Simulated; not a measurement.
**Single-point calculation of Sb**

Sb (R-3m, 2 atoms in the cell), computed with DFT, PBEsol, paw_fr, spin-orbit coupling.

The structure derives from an entry of the Crystallography Open Database.

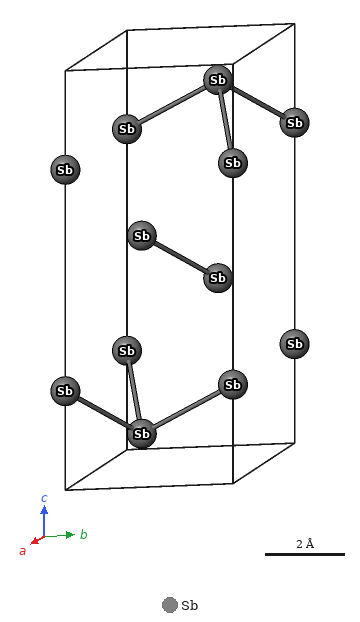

Figure 1. The structure as given in the input (ball-and-stick view of the cell 3 times as large as that of the calculation, set on its symmetry axes, seen slightly off an axis).

## Results in brief

```tsv
quantity	value
outcome	converged
space group (tolerance 0.01 Å)	R-3m (166)
electrons treated	30
free energy	−12820.8927 eV
Fermi energy	10.025 eV
net moment of the cell	0.00 μB
integrated absolute moment	0.00 μB
pressure	0.09 GPa
largest force (length of the vector)	0.007 eV/Å
hardware	1 thread of Intel Xeon (Granite Rapids), 64 GiB of memory available, shared host
wall time	85 s
peak memory	0.88 GiB
```

## Remarks

Settings chosen away from the usual ones: scf.convergence.dr2_threshold = 1e-06. Notes on the run: the SCF threshold is loose for the printed forces; the SCF threshold is looser than advised for the printed stress.

## Input
```yaml
crystal:
  lattice:
    - [2.15947511747, 1.24677354038, 3.6855498589]
    - [-2.15947511747, 1.24677354038, 3.6855498589]
    - [0.0, -2.49354708076, 3.68554985889]
  atoms:
    - { symbol: Sb, position: [0.236036379838, 0.236036379838, 0.236036379838] }
    - { symbol: Sb, position: [0.763963620162, 0.763963620162, 0.763963620162] }
kpoints:
  mp_grid: { grid: [12, 12, 12] }
scf:
  occupations: { method: fermi_dirac, width: 0.1 }
  convergence: { dr2_threshold: 1.0e-06 }
hamiltonian:
  xc: pbesol
  pseudopotentials: { kind: paw_fr }
magnetization:
  noncollinear: true
  spin_orbit: true
output:
  forces: true
  stress: true
  eigenvalues: true
  eigenstates:
    nscf_kmesh: { grid: [12, 12, 12] }
    de_dk: true
    e_range: [-14, 14]
checkpoint:
  write: ck
  write_wavefunctions: false
```

Launch command:
```bash
dft run input.yaml --threads 1 --pin off --max-ram 3072MiB --backend cpu --events-out ev --progress --plain --runs-dir out
```

## Log
```
Warning: scf.convergence.dr2_threshold = 1e-6 eV is looser than this run's default, which is 1e-7 eV or tighter. The error in the forces grows as the threshold's square root, so leave the key out unless less accurate forces are enough
Warning: scf.convergence.dr2_threshold = 1e-6 eV is looser than 1e-11 eV, the default for `output.eigenstates.de_dk` on PAW and all-electron files: empty levels that such a close leaves unsettled can have slopes far off; leave scf.convergence.dr2_threshold unset, or set it to the tightest value that every SCF of the run reaches
Warning: output.stress: scf.convergence.dr2_threshold = 1e-6 eV is looser than the 2e-10 eV advised for a printed stress (1e-10 eV for each atom of the cell: 2). What an SCF threshold leaves in a stress goes as its square root, and in the free energy as the threshold itself, and one threshold admits the most on a small cell: of the crystals measured, under no hybrid functional and no lock of the moments, on runs that ended without the residual-converged pass, on stresses that held no estimate of that error, the worst erred by over 100 MPa in a component at 1e-7 eV an atom and by under 5 at 1e-10. Set scf.convergence.dr2_threshold to 2e-10 eV or tighter. The threshold is an SCF's pass mark: one that does not reach it within its budget of iterations ends unconverged, or closes short of it on a stop that the run arms, and scf.convergence.dr2_threshold's page says what that costs each kind of run
Engine: dft, x86_64-unknown-linux-gnu
Pseudopotentials: kind: paw_fr
Pseudopotential: Sb, paw_fr, valence charge 15, recommended cutoff 420 eV (normal), Sb.paw#standard-fr
Functional definition: PBEsol
  exchange = pbesol_x
  correlation = pbesol_c
non-collinear run that drives no moment, with spin-orbit: no starting moment large enough to seed its density (crystal.atoms[].spin), no starting occupations that ask for one, no magnetisation constraint and no magnetic field, so the semilocal B_xc is pinned to zero
Crystal: 2 atoms, lattice volume = 59.537 Å³
Basis set: ecut = 420 eV, 1183 PW (Γ), exchange–correlation on 60×60×60 points (8 copies of the dense FFT grid, shifted against one another)
Bands: 38, of which v1, the nominal top of the filled ones, is band 30 counted from 1 (29 counted from 0)
Symmetry: 12 space group operations + 12 with time reversal
Magnetic group: BNS 166.98 (UNI 1328), of the structure as read, at distance tolerance 3.9e-5 Å
k-points: 189 of 1728
Projection manifold: j_resolved (fully-relativistic pseudo-atomic orbitals)
Non-local potential: Sb, projectors of the file, l = 0: 2, l = 1: 4, l = 2: 4, l = 3: 4
PAW form: soft (Blöchl's): semilocal exchange-correlation on the pseudo side does not see the compensation charge
PAW frozen core: Sb, regenerated for the run's functional, and the local potential with it (the file was generated under x = pbe(κ = 0.804, μ = 0.2195149727645171), c = pbe(β = 0.06672455060314922))
PAW one-centre angular grid: Sb, 590 points (default); XC on 64 Gauss nodes
Initial density: superposition of atomic densities (chi_scale 0.1, normalization cell)
Initial wavefunctions: pseudopotential atomic-orbital guess
Functional: x = pbesol(κ = 0.804, μ = 0.12345679012345678), c = pbesol(β = 0.046)
SCF iter   1: F=—  HF=-12820.906051 eV  |F-HF|=—  |Δ(HF+E_count)|=         —  Δρ=1.45e-2  dr2=9.57e-2  dr2_m=0.00e0 (ungated)  ethr=3.10e-3  |M|=0.00e0 ∫|m|=0.00e0 μB  |m|>n=0.0e0 m-floor=0.0e0 τ_xc=0.0e0  β_m=0.30  ⟨swp⟩=9.9  Hψ=20011  notcnv=0  defer=14
preconditioner: auto → Kerker (q_TF=auto, 2.434 Å⁻¹)  [metal: Δε(μ)=0.094 eV  Ē_g=8.703 eV  σ=0.100 eV  W_gap=0.23  n_scr=14 (ndim 8)  ℏωp=15.2 eV  f_vac=0.000  D(μ)=0.29/eV (n_scr^D=0)]
spin=Noncollinear: Kerker preconditioning applied to the charge; magnetization (m_x, m_y, m_z) channels mix plain (no charge-response kernel on spin).
SCF iter   2: F=—  HF=-12820.899876 eV  |F-HF|=—  |Δ(HF+E_count)|=   6.17e-3  Δρ=1.14e-2  dr2=6.07e-2  dr2_m=0.00e0 (ungated)  ethr=3.19e-4  |M|=0.00e0 ∫|m|=0.00e0 μB  |m|>n=0.0e0 m-floor=0.0e0 τ_xc=0.0e0  β_m=0.63  ⟨swp⟩=1.1  Hψ=4359  notcnv=0  defer=28
SCF iter   3: F=—  HF=-12820.893706 eV  |F-HF|=—  |Δ(HF+E_count)|=   6.17e-3  Δρ=2.30e-3  dr2=3.05e-3  dr2_m=0.00e0 (ungated)  ethr=2.02e-4  |M|=0.00e0 ∫|m|=0.00e0 μB  |m|>n=0.0e0 m-floor=0.0e0 τ_xc=0.0e0  β_m=0.77  ⟨swp⟩=2.4  Hψ=6430  notcnv=0  defer=28
SCF iter   4: F=—  HF=-12820.892670 eV  |F-HF|=—  |Δ(HF+E_count)|=   1.04e-3  Δρ=8.56e-4  dr2=7.21e-4  dr2_m=0.00e0 (ungated)  ethr=1.02e-5  |M|=0.00e0 ∫|m|=0.00e0 μB  |m|>n=0.0e0 m-floor=0.0e0 τ_xc=0.0e0  β_m=0.88  ⟨swp⟩=2.0  Hψ=6353  notcnv=0  defer=28
SCF iter   5: F=—  HF=-12820.892704 eV  |F-HF|=—  |Δ(HF+E_count)|=   3.40e-5  Δρ=4.19e-4  dr2=1.78e-4  dr2_m=0.00e0 (ungated)  ethr=2.40e-6  |M|=0.00e0 ∫|m|=0.00e0 μB  |m|>n=0.0e0 m-floor=0.0e0 τ_xc=0.0e0  β_m=0.94  ⟨swp⟩=1.0  Hψ=3508  notcnv=0  defer=30
SCF iter   6: F=-12820.892700 eV  HF=-12820.892699 eV  |F-HF|=2.93e-7  |Δ(HF+E_count)|=   4.71e-6  Δρ=3.87e-5  dr2=9.83e-7  dr2_m=0.00e0 (ungated)  ethr=3.33e-9  |M|=0.00e0 ∫|m|=0.00e0 μB  |m|>n=0.0e0 m-floor=0.0e0 τ_xc=0.0e0  ⟨swp⟩=7.4  Hψ=18934  notcnv=0
SCF 1 converged in 6 iterations: F = -12820.892700 eV  dr2 = 9.83e-7
  greatest PAW one-centre occupation: 0.996 electrons in one spin orbital (limit 2), on the Sb atom at site 1 (counted from 0), in its partial waves of l = 2
```

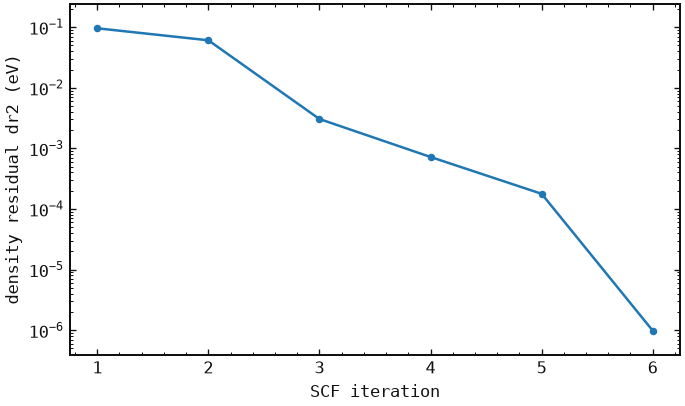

Figure 2. Convergence of the self-consistent field: density residual dr2 against the SCF iteration. The residual falls at every step.

```
NSCF: frozen V_eff on 189 k-points
SCF converged after 6 iterations
Magnetization: |M| = 0.0000 μB,  M = (+0.0000, +0.0000, +0.0000) μB
Absolute magnetization: 0.0000 μB (∫|m|)
  site 0: m = (+0.0000, +0.0000, +0.0000) μB, |m| = 0.0000 μB  (R = 1.21 Å)
  site 1: m = (+0.0000, +0.0000, +0.0000) μB, |m| = 0.0000 μB  (R = 1.21 Å)
Free energy (F): -12820.892700 eV
Harris-Foulkes:  -12820.892699 eV  (|F-HF|=2.93e-7)
Internal energy: -12820.881114 eV  (E = F + TS)
E sigma→0 (E₀):  -12820.886907 eV
Entropy (-TS):   -0.011586 eV (-5.793 meV/atom)
Fermi energy:    10.025406 eV
--- Per-component energies (eV) ---
  E_band       = -335.053437
  E_kinetic    = 415.218196
  E_local      = -3165.215210  (includes V_loc(G=0)·N_el)
  E_nonlocal   = 729.033530
  E_hartree    = 1433.873994
  E_xc         = -275.451822
  E_vxc        = -193.645686  (∫ρ·V_xc dr)
  E_paw        = -9004.369398  (= ΣΔE_a)
  E_vpaw       = -988.173608  (= ΣTr[D̂ρ^β])
  E_aug_tail   = -0.000004  (compensation charges beyond the density's cutoff)
  E_ewald      = -2954.641007
  E_core_change = 0.670608  (= ΣΔE_core)
  E_smearing   = -0.011586  (= −TS)
  E_closure    = 0.000000  (closes the sum)
  Σ components = -12820.892700   (vs F -12820.892700, Δ=0.00e0)
--- Forces (eV/Å), atoms counted from 1 ---
  atom   1  Sb     0.00000000     0.00000000    -0.00677588
  atom   2  Sb    -0.00000000    -0.00000000     0.00677588
  max |Σ_I F_I| component: 4.63e-18 eV/Å
--- Stress (GPa, compression-positive) ---
        0.100400       0.000000      -0.000000
        0.000000       0.100400       0.000000
       -0.000000       0.000000       0.074971
  P = ⅓ Tr σ = 0.0919 GPa (0.919 kbar)
--- Band table (eV; the first three rows and the last of 189) ---
  k-point 0: bands = ["-19.8429", "-19.8429", "-19.8287", "-19.8287", "-19.7930", "-19.7930", "-19.7824", "-19.7824", "-18.6281", "-18.6281", "-18.6159", "-18.6159", "-18.6151", "-18.6151", "-18.5013", "-18.5013", "-18.4916", "-18.4916", "-18.4895", "-18.4895", "-2.6412", "-2.6412", "5.3908", "5.3908", "7.7108", "7.7108", "8.4419", "8.4419", "8.5609", "8.5609", "12.1538", "12.1538", "12.9119", "12.9119", "13.1944", "13.1944", "15.0722", "15.0722"]
  k-point 1: bands = ["-19.8417", "-19.8417", "-19.8278", "-19.8278", "-19.7931", "-19.7931", "-19.7826", "-19.7826", "-18.6266", "-18.6266", "-18.6184", "-18.6184", "-18.6093", "-18.6093", "-18.5047", "-18.5047", "-18.4923", "-18.4923", "-18.4916", "-18.4916", "-2.5639", "-2.5639", "5.0123", "5.0123", "7.7852", "7.7852", "8.4674", "8.4674", "8.6540", "8.6540", "12.0206", "12.0206", "12.7464", "12.7464", "12.9515", "12.9515", "14.7901", "14.7901"]
  k-point 2: bands = ["-19.8386", "-19.8386", "-19.8253", "-19.8253", "-19.7934", "-19.7934", "-19.7834", "-19.7834", "-18.6224", "-18.6224", "-18.6176", "-18.6176", "-18.6002", "-18.6002", "-18.5134", "-18.5134", "-18.4986", "-18.4986", "-18.4945", "-18.4945", "-2.3328", "-2.3328", "4.1486", "4.1486", "7.8789", "7.8789", "8.4564", "8.4564", "8.9241", "8.9241", "11.6109", "11.6109", "12.2732", "12.2732", "12.3660", "12.3660", "14.6425", "14.6425"]
  k-point 188: bands = ["-19.8286", "-19.8286", "-19.8083", "-19.8083", "-19.7981", "-19.7981", "-19.7908", "-19.7908", "-18.6079", "-18.6079", "-18.5893", "-18.5893", "-18.5848", "-18.5848", "-18.5307", "-18.5307", "-18.5234", "-18.5234", "-18.5228", "-18.5228", "-0.8828", "-0.8828", "0.9398", "0.9398", "8.5774", "8.5774", "9.1016", "9.1016", "9.4995", "9.4995", "9.9927", "9.9927", "10.2685", "10.2685", "11.0519", "11.0519", "17.3849", "17.3849"]
--- Fermi surface from the table of eigenstates, both spin states counted (twice the sheets' area in a run without spin) ---
  How far the three rows differ hints at the mesh's error and does not bound it.
  reading                E - E_F (eV)   area (Å⁻²)  resistivity times mean free path along x, y, z (Ω·m²), under one mean free path over the surface
  by tetrahedra                0.0110        0.465  6.5212e-14  6.5212e-14  6.6905e-14
  by the states' slopes       -0.0007       10.136  2.7449e-15  2.7449e-15  3.7587e-15
  on every second point  not read: on its mesh, or on one of the eight of every second point, the electrons fill whole bands (an insulator's do; a metal wants a denser output.eigenstates.nscf_kmesh)
```
